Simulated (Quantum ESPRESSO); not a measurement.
# Infrared lines of ZnSe

Stilleite (ZnSe) in the cubic space group F4̄3m, a = 5.567 Å. The modes were computed with LDA in Quantum ESPRESSO, at the computed lattice constants. Each line is drawn with a width of 6 cm⁻¹, chosen for the plot; the lines are those of transverse modes, and the longitudinal ones of polar modes lie higher.

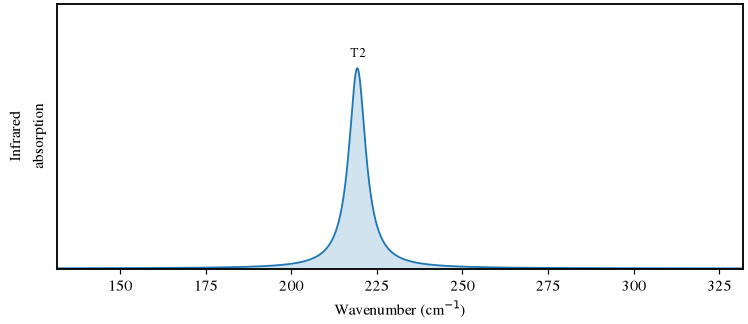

With two atoms in the primitive cell there are 3 optical modes. The two transverse ones lie at 219.3 cm⁻¹; the longitudinal one is lifted by its electric field.

Measured cost of this study's runs, whether or not they are used above (LDA, ZnSe, 2 atoms, k-mesh 8×8×8, cutoff 95 Ry), on shared hosts:

| program | run | hardware | wall time |
| --- | --- | --- | --- |
| Quantum ESPRESSO's pw.x | SCF | 4 MPI ranks of Arm Neoverse V2 | 14 s |
| Quantum ESPRESSO's ph.x | phonons by linear response | 4 MPI ranks of Arm Neoverse V2 | 7.5 min |
| Quantum ESPRESSO's dynmat.x | zone-centre modes, IR and Raman | 1 thread of Arm Neoverse V2 | 0.47 s |

Each time is that of one step. Some steps read the files of earlier runs, which need not all be listed here.

[This study's Quantum ESPRESSO runs used version 7.5.]
